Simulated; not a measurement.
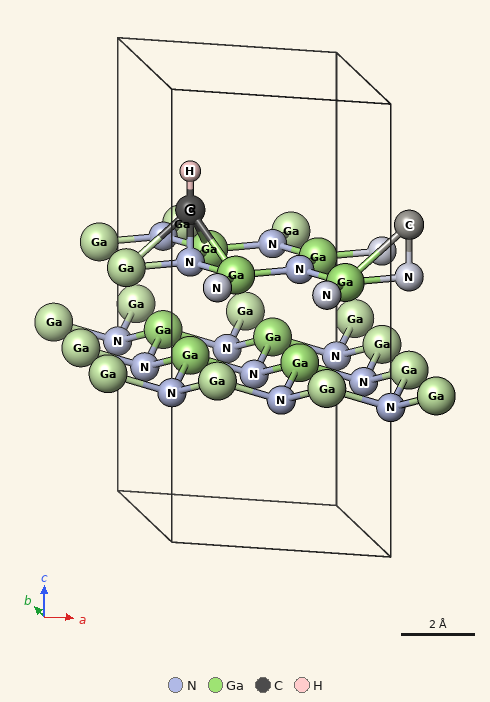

**Figure 1.** The starting structure (ball-and-stick view of the cell of the calculation, with the vacuum cut short, seen slightly off an axis; neighbours outside the cell are drawn fainter). An atom can appear more than once, as a periodic image.

Geometry relaxation, with input and output: Ga$_{8}$HCN$_{8}$ (part 1 of 3)

The run: geometry relaxation of Ga$_{8}$HCN$_{8}$ (slab, 18 atoms in the cell). Method and program: DFT LDA, scalar-relativistic, plane waves, PAW, spin-polarised.

The structure derives from a Materials Project entry. The input holds or restrains some coordinates. Forces given for the steps count only the free coordinates.

**Input file**
```yaml
crystal:
  lattice:
    - [6.3008894588, 0.0, 0.0]
    - [-3.1504447294, 5.4567303377, 0.0]
    - [0.0, 0.0, 19.8967351788]
  atoms:
    - { symbol: "N", position: [0.0, 0.0, 0.2010380077] }
    - { symbol: "N", position: [0.0, 0.5, 0.2010380077] }
    - { symbol: "N", position: [0.5, 0.0, 0.2010380077] }
    - { symbol: "N", position: [0.5, 0.5, 0.2010380077] }
    - { symbol: Ga, position: [0.1666666667, 0.3333333333, 0.2333589805] }
    - { symbol: Ga, position: [0.1666666667, 0.8333333333, 0.2333589805] }
    - { symbol: Ga, position: [0.6666666667, 0.3333333333, 0.2333589805] }
    - { symbol: Ga, position: [0.6666666667, 0.8333333333, 0.2333589805] }
    - { symbol: "N", position: [0.1666666667, 0.3333333333, 0.3667302758] }
    - { symbol: "N", position: [0.1666666667, 0.8333333333, 0.3667302758] }
    - { symbol: "N", position: [0.6666666667, 0.3333333333, 0.3667302758] }
    - { symbol: "N", position: [0.6666666667, 0.8333333333, 0.3667302758] }
    - { symbol: Ga, position: [0.3333333333, 0.1666666667, 0.3638285473] }
    - { symbol: Ga, position: [0.3333333333, 0.6666666667, 0.3638285473] }
    - { symbol: Ga, position: [0.8333333333, 0.1666666667, 0.3638285473] }
    - { symbol: Ga, position: [0.8333333333, 0.6666666667, 0.3638285473] }
    - { symbol: C, position: [0.1666666667, 0.3333333333, 0.4411143386], spin: 1.0 }
    - { symbol: H, position: [0.1666666667, 0.3333333333, 0.4963997907] }
basis:
  ecutwfc: 420
kpoints:
  mp_grid: { grid: [6, 6, 1] }
hamiltonian:
  xc: lda
scf:
  occupations: { method: gaussian, width: 0.05 }
output:
  forces: true
  eigenvalues: true
  populations: true
  write_density: true
  write_potential: true
  elf: true
  volumetric_format: npy
magnetization:
  spin_polarized: true
relax:
  adjacent_minimum: "off"
  f_tol: 0.025
  max_steps: 16
  constraints:
    - { sites: [0, 1, 2, 3, 4, 5, 6, 7, 8, 9, 10, 11, 12, 13, 14, 15] }
    - { sites: [16, 17], fix: xy }
efield:
  axis: 3
  dipole_correction: true
  ramp_width: 0.04
```

Run as:
```bash
dft run input.yaml --threads 4 --pin off --max-ram 12288MiB --backend cpu --events-out ev --progress --plain --runs-dir out
```

**The program's output**
```
Engine: dft, x86_64-unknown-linux-gnu
Pseudopotentials: kind: paw
Pseudopotential: N, paw, valence charge 5, recommended cutoff 420 eV (normal), N.paw
Pseudopotential: Ga, paw, valence charge 13, recommended cutoff 420 eV (normal), Ga.paw
Pseudopotential: C, paw, valence charge 4, recommended cutoff 420 eV (normal), C.paw
Pseudopotential: H, paw, valence charge 1, recommended cutoff 420 eV (normal), H.paw
Functional definition: SPW92
  exchange = slater_x
  correlation = pw_c
Crystal: 18 atoms, lattice volume = 684.095 Å³
Basis set: ecut = 420 eV, 13423 PW (Γ)
Bands: 93, of which v1, the nominal top of the filled ones, is band 75 counted from 1 (74 counted from 0)
Symmetry: 6 space group operations
k-points: 7 of 36 (time reversal used)
Non-local potential: N, projectors of the file, l = 0: 2, l = 1: 2, l = 2: 1
Non-local potential: Ga, projectors of the file, l = 0: 2, l = 1: 2, l = 2: 3, l = 3: 1
Non-local potential: C, projectors of the file, l = 0: 2, l = 1: 2, l = 2: 1
Non-local potential: H, projectors of the file, l = 0: 2, l = 1: 1
PAW form: soft (Blöchl's): semilocal exchange-correlation on the pseudo side does not see the compensation charge
PAW frozen core: N, regenerated for the run's functional, and the local potential with it (the file was generated under x = pbe(κ = 0.804, μ = 0.2195149727645171), c = pbe(β = 0.06672455060314922))
PAW frozen core: Ga, regenerated for the run's functional, and the local potential with it (the file was generated under x = pbe(κ = 0.804, μ = 0.2195149727645171), c = pbe(β = 0.06672455060314922))
PAW frozen core: C, regenerated for the run's functional, and the local potential with it (the file was generated under x = pbe(κ = 0.804, μ = 0.2195149727645171), c = pbe(β = 0.06672455060314922))
PAW one-centre angular grid: N, 110 points (default); XC on 64 Gauss nodes
PAW one-centre angular grid: Ga, 590 points (default); XC on 64 Gauss nodes
PAW one-centre angular grid: C, 110 points (default); XC on 64 Gauss nodes
PAW one-centre angular grid: H, 110 points (default); XC on 64 Gauss nodes
Initial density: superposition of atomic densities (neutral atoms: chi_scale 0, normalization atom)
Starting moments: Σ|m| = 1 μB on 1 of 18 sites
Initial wavefunctions: pseudopotential atomic-orbital guess
Functional: x = slater, c = lda
SCF iter   1: F=—  HF=-32915.929433 eV  |F-HF|=—  |Δ(HF+E_count)|=         —  Δρ=4.17e-2 (↑4.17e-2 ↓4.09e-2)  dr2=6.78e1  dr2_m=7.37e-2  M=1.097 μB ∫|m|=1.127 μB  β_m=1.00  ethr=3.10e-3  p=0.000 e·Å  D=1.04e-5 V/Å  ΔV_dip=-0.00 eV  dr2_dipole=2.59e0  V_vac-E_F(+/−)=7.46/7.46 eV  ⟨swp⟩=7.4  Hψ=5368  notcnv=0  defer=82
efield: sawtooth ramp at fractional position 0.8287 (placed from the atoms, in the widest stretch of the axis that holds none; the zero of the levels goes with the place), width 0.0400; the density the first Hamiltonian is built on has a dipole p = 0.000 e·Å; the dipole correction subtracts the counter field D = 1.04e-5 V/Å, which shifts the + side's vacuum level by -0.00 eV against the − side's; the planar-averaged density in the ramp window peaks in size at 7.9e-6 e/Å³
preconditioner: auto → LDOS  [metal: Δε(μ)=0.010 eV  Ē_g=15.091 eV  σ=0.050 eV  W_gap=0.11  n_scr=108 (ndim 8)  ℏωp=17.3 eV  f_vac=0.626  D(μ)=10.34/eV (n_scr^D=52)]
spin=Collinear: LDOS preconditioning applied to the charge; magnetization (m = ρ↑ − ρ↓) channel mixes plain (no charge-response kernel on spin).
SCF iter   2: F=—  HF=-32904.132482 eV  |F-HF|=—  |Δ(HF+E_count)|=    1.18e1  Δρ=2.21e-2 (↑2.21e-2 ↓2.13e-2)  dr2=1.89e1  dr2_m=8.60e-3  M=1.027 μB ∫|m|=1.080 μB  β_m=1.00  ethr=3.10e-3  p=0.129 e·Å  D=3.42e-2 V/Å  ΔV_dip=-0.68 eV  dr2_dipole=8.71e-1  V_vac-E_F(+/−)=6.84/7.52 eV  ⟨swp⟩=3.0  Hψ=2693  notcnv=0  defer=170  κ⁻¹=1.0e0(r=1)
SCF iter   3: F=—  HF=-32899.968245 eV  |F-HF|=—  |Δ(HF+E_count)|=    4.16e0  Δρ=1.18e-2 (↑1.18e-2 ↓1.08e-2)  dr2=4.37e0  dr2_m=5.11e-3  M=1.000 μB ∫|m|=1.057 μB  β_m=1.00  ethr=3.10e-3  p=0.244 e·Å  D=6.45e-2 V/Å  ΔV_dip=-1.28 eV  dr2_dipole=2.26e-1  V_vac-E_F(+/−)=5.98/7.26 eV  ⟨swp⟩=2.8  Hψ=2455  notcnv=0  defer=170  κ⁻¹=3.2e-2(r=2)
SCF iter   4: F=—  HF=-32898.873005 eV  |F-HF|=—  |Δ(HF+E_count)|=    1.10e0  Δρ=7.21e-3 (↑7.21e-3 ↓6.88e-3)  dr2=1.43e0  dr2_m=7.07e-4  M=0.921 μB ∫|m|=0.985 μB  β_m=1.00  ethr=2.93e-3  p=0.401 e·Å  D=1.06e-1 V/Å  ΔV_dip=-2.11 eV  dr2_dipole=1.05e-2  V_vac-E_F(+/−)=5.07/7.18 eV  ⟨swp⟩=2.9  Hψ=1780  notcnv=0  defer=168  κ⁻¹=9.9e-3(r=3)
SCF iter   5: F=—  HF=-32898.757400 eV  |F-HF|=—  |Δ(HF+E_count)|=   1.16e-1  Δρ=6.51e-3 (↑5.85e-3 ↓6.51e-3)  dr2=1.60e0  dr2_m=2.20e-3  M=0.724 μB ∫|m|=0.806 μB  β_m=0.30  ethr=9.59e-4  p=0.479 e·Å  D=1.27e-1 V/Å  ΔV_dip=-2.52 eV  dr2_dipole=7.99e-2  V_vac-E_F(+/−)=4.73/7.25 eV  ⟨swp⟩=2.0  Hψ=1429  notcnv=0  defer=168  κ⁻¹=5.8e-3(r=4)
SCF iter   6: F=—  HF=-32898.727154 eV  |F-HF|=—  |Δ(HF+E_count)|=   3.02e-2  Δρ=5.84e-3 (↑5.57e-3 ↓5.84e-3)  dr2=1.39e0  dr2_m=7.02e-4  M=0.729 μB ∫|m|=0.804 μB  β_m=0.30  ethr=9.59e-4  p=0.481 e·Å  D=1.27e-1 V/Å  ΔV_dip=-2.53 eV  dr2_dipole=7.41e-2  V_vac-E_F(+/−)=4.72/7.25 eV  ⟨swp⟩=1.0  Hψ=1134  notcnv=0  defer=168  κ⁻¹=3.5e-4(r=5)
SCF iter   7: F=—  HF=-32898.642856 eV  |F-HF|=—  |Δ(HF+E_count)|=   8.43e-2  Δρ=2.85e-3 (↑2.85e-3 ↓2.38e-3)  dr2=2.01e-1  dr2_m=7.41e-3  M=0.999 μB ∫|m|=1.038 μB  β_m=1.00  ethr=9.35e-4  p=0.482 e·Å  D=1.28e-1 V/Å  ΔV_dip=-2.54 eV  dr2_dipole=4.34e-2  V_vac-E_F(+/−)=4.55/7.08 eV  ⟨swp⟩=2.5  Hψ=1622  notcnv=0  defer=168  κ⁻¹=2.7e-5(r=6)
SCF iter   8: F=—  HF=-32898.631023 eV  |F-HF|=—  |Δ(HF+E_count)|=   1.18e-2  Δρ=1.21e-3 (↑1.21e-3 ↓1.07e-3)  dr2=3.37e-2  dr2_m=9.65e-5  M=0.958 μB ∫|m|=1.011 μB  β_m=1.00  ethr=1.35e-4  p=0.583 e·Å  D=1.54e-1 V/Å  ΔV_dip=-3.07 eV  dr2_dipole=6.59e-5  V_vac-E_F(+/−)=4.22/7.29 eV  ⟨swp⟩=2.2  Hψ=2018  notcnv=0  defer=168  κ⁻¹=1.0e-5(r=7)
SCF iter   9: F=—  HF=-32898.631912 eV  |F-HF|=—  |Δ(HF+E_count)|=   8.89e-4  Δρ=9.19e-4 (↑8.45e-4 ↓9.19e-4)  dr2=3.86e-2  dr2_m=7.12e-5  M=0.920 μB ∫|m|=0.978 μB  β_m=1.20  ethr=2.26e-5  p=0.607 e·Å  D=1.61e-1 V/Å  ΔV_dip=-3.20 eV  dr2_dipole=5.04e-3  V_vac-E_F(+/−)=4.11/7.30 eV  ⟨swp⟩=2.0  Hψ=1584  notcnv=0  defer=168
Mixer restart at iter 9: flushing history
spin-set hold released at iteration 9 (site moments contracting): the magnetisation degrees of freedom join the quasi-Newton model from the next iteration; the mixer history was flushed
SCF iter  10: F=—  HF=-32898.631713 eV  |F-HF|=—  |Δ(HF+E_count)|=   1.99e-4  Δρ=7.57e-4 (↑7.57e-4 ↓7.53e-4)  dr2=3.21e-2  dr2_m=2.33e-6  M=0.922 μB ∫|m|=0.980 μB  β_m=0.65  ethr=2.26e-5  p=0.606 e·Å  D=1.60e-1 V/Å  ΔV_dip=-3.19 eV  dr2_dipole=4.00e-3  V_vac-E_F(+/−)=4.11/7.30 eV  ⟨swp⟩=1.0  Hψ=1134  notcnv=0  defer=168
density mixer auto → msr1: a metal under ldos (density of states about μ 0.51 of a free-electron gas's, 108 screened modes)
SCF iter  11: F=—  HF=-32898.630565 eV  |F-HF|=—  |Δ(HF+E_count)|=   1.15e-3  Δρ=5.01e-4 (↑5.01e-4 ↓2.98e-4)  dr2=6.57e-3  dr2_m=3.36e-4  M=0.948 μB ∫|m|=1.003 μB  β_m=0.75  ethr=2.15e-5  p=0.607 e·Å  D=1.61e-1 V/Å  ΔV_dip=-3.20 eV  dr2_dipole=3.44e-4  V_vac-E_F(+/−)=4.10/7.30 eV  ⟨swp⟩=2.0  Hψ=1331  notcnv=0  defer=168
SCF iter  12: F=—  HF=-32898.630659 eV  |F-HF|=—  |Δ(HF+E_count)|=   9.34e-5  Δρ=2.84e-4 (↑2.84e-4 ↓1.95e-4)  dr2=2.53e-3  dr2_m=6.45e-5  M=0.961 μB ∫|m|=1.016 μB  β_m=0.68  ethr=4.41e-6  p=0.606 e·Å  D=1.60e-1 V/Å  ΔV_dip=-3.19 eV  dr2_dipole=2.17e-5  V_vac-E_F(+/−)=4.08/7.27 eV  ⟨swp⟩=2.0  Hψ=1955  notcnv=0  defer=168
SCF iter  13: F=—  HF=-32898.630343 eV  |F-HF|=—  |Δ(HF+E_count)|=   3.16e-4  Δρ=1.48e-4 (↑1.48e-4 ↓1.07e-4)  dr2=8.20e-4  dr2_m=5.41e-6  M=0.964 μB ∫|m|=1.020 μB  β_m=0.78  ethr=1.70e-6  p=0.608 e·Å  D=1.61e-1 V/Å  ΔV_dip=-3.20 eV  dr2_dipole=9.31e-6  V_vac-E_F(+/−)=4.07/7.28 eV  ⟨swp⟩=2.0  Hψ=1893  notcnv=0  defer=168
SCF iter  14: F=—  HF=-32898.630258 eV  |F-HF|=—  |Δ(HF+E_count)|=   8.50e-5  Δρ=8.81e-5 (↑5.72e-5 ↓8.81e-5)  dr2=1.72e-4  dr2_m=1.55e-5  M=0.961 μB ∫|m|=1.018 μB  β_m=0.74  ethr=5.50e-7  p=0.610 e·Å  D=1.61e-1 V/Å  ΔV_dip=-3.21 eV  dr2_dipole=1.50e-5  V_vac-E_F(+/−)=4.06/7.27 eV  ⟨swp⟩=2.1  Hψ=2169  notcnv=0  defer=168
SCF iter  15: F=—  HF=-32898.630267 eV  |F-HF|=—  |Δ(HF+E_count)|=   9.32e-6  Δρ=5.69e-5 (↑3.28e-5 ↓5.69e-5)  dr2=9.07e-5  dr2_m=6.94e-6  M=0.960 μB ∫|m|=1.017 μB  β_m=0.76  ethr=1.16e-7  p=0.610 e·Å  D=1.61e-1 V/Å  ΔV_dip=-3.21 eV  dr2_dipole=2.38e-5  V_vac-E_F(+/−)=4.06/7.28 eV  ⟨swp⟩=2.1  Hψ=2159  notcnv=0  defer=168
SCF iter  16: F=—  HF=-32898.630266 eV  |F-HF|=—  |Δ(HF+E_count)|=   7.12e-7  Δρ=2.54e-5 (↑1.54e-5 ↓2.54e-5)  dr2=2.40e-5  dr2_m=1.09e-6  M=0.961 μB ∫|m|=1.018 μB  β_m=0.82  ethr=6.09e-8  p=0.610 e·Å  D=1.61e-1 V/Å  ΔV_dip=-3.21 eV  dr2_dipole=5.82e-6  V_vac-E_F(+/−)=4.07/7.27 eV  ⟨swp⟩=2.0  Hψ=2042  notcnv=0  defer=168
iter 17 did not close the SCF: its close was put off for the exchange–correlation potential of the local minority spin (scf_convergence_deferred on its scf_iter line)
SCF iter  17: F=-32898.630262 eV  HF=-32898.630267 eV  |F-HF|=5.35e-6  |Δ(HF+E_count)|=   6.93e-7  Δρ=9.58e-6 (↑9.58e-6 ↓9.58e-6)  dr2=4.01e-6  dr2_m=1.73e-8  M=0.961 μB ∫|m|=1.018 μB  β_m=0.68  ethr=1.05e-8  p=0.609 e·Å  D=1.61e-1 V/Å  ΔV_dip=-3.21 eV  dr2_dipole=5.85e-7  V_vac-E_F(+/−)=4.07/7.27 eV  ⟨swp⟩=28.1  Hψ=16756  notcnv=0
iter 18 did not close the SCF: its close was put off for an unfilled level that stood over its bar (scf_convergence_deferred on its scf_iter line)
SCF iter  18: F=-32898.630266 eV  HF=-32898.630266 eV  |F-HF|=3.54e-8  |Δ(HF+E_count)|=   1.42e-6  Δρ=3.97e-6 (↑2.67e-6 ↓3.97e-6)  dr2=4.17e-7  dr2_m=1.66e-8  M=0.962 μB ∫|m|=1.018 μB  β_m=0.78  ethr=2.69e-9  p=0.609 e·Å  D=1.61e-1 V/Å  ΔV_dip=-3.20 eV  dr2_dipole=4.69e-8  V_vac-E_F(+/−)=4.07/7.27 eV  ⟨swp⟩=11.3  Hψ=11217  notcnv=0
iter 19 did not close the SCF: its close was put off for an unfilled level that stood over its bar (scf_convergence_deferred on its scf_iter line)
SCF iter  19: F=-32898.630266 eV  HF=-32898.630266 eV  |F-HF|=1.18e-7  |Δ(HF+E_count)|=   2.05e-7  Δρ=2.32e-6 (↑1.28e-6 ↓2.32e-6)  dr2=1.93e-7  dr2_m=7.11e-9  M=0.962 μB ∫|m|=1.018 μB  β_m=0.81  ethr=2.80e-10  p=0.609 e·Å  D=1.61e-1 V/Å  ΔV_dip=-3.20 eV  dr2_dipole=6.46e-9  V_vac-E_F(+/−)=4.07/7.27 eV  ⟨swp⟩=9.2  Hψ=9909  notcnv=0
SCF iter  20: F=-32898.630266 eV  HF=-32898.630266 eV  |F-HF|=4.12e-8  |Δ(HF+E_count)|=   2.24e-8  Δρ=9.75e-7 (↑9.75e-7 ↓8.87e-7)  dr2=5.15e-8  dr2_m=1.86e-10  M=0.962 μB ∫|m|=1.018 μB  ethr=1.29e-10  p=0.609 e·Å  D=1.61e-1 V/Å  ΔV_dip=-3.20 eV  dr2_dipole=7.43e-9  V_vac-E_F(+/−)=4.07/7.27 eV  ⟨swp⟩=8.1  Hψ=9715  notcnv=0
SCF 1 converged in 20 iterations: F = -32898.630266 eV  dr2 = 5.15e-8
  greatest PAW one-centre occupation: 0.996 electrons in one spin orbital (limit 2), on the Ga atom at site 13 (counted from 0), in its partial waves of l = 2
relax step   1: F+E_penalty+E_count = -32898.63026574 eV  Δ(F+E_penalty+E_count) = +0.000e0 eV  max|allowed force component| = 7.409e-1 eV/Å  Δτ_max = 0.0000 Å  (20 SCF iters, dr2 threshold 1.56e-5 eV, accepted)
Initial density: handed on by an earlier stage of this run
Starting moments: Σ|m| = 1 μB on 1 of 18 sites; this step starts from the density that it was given
Initial wavefunctions: those handed on with the density
iter 1 solved again at ethr=2.31e-5 eV; its pass at ethr=3.10e-3 eV (dr2=3.44e-2 eV) is discarded
```

The LDA relaxation behind this (18 atoms in its input) took 79 s of wall time on 4 threads of Intel Xeon 6975P-C (Granite Rapids), with a peak memory of 1.9 GiB. The host was shared, so the time is rough. The program was a development build.
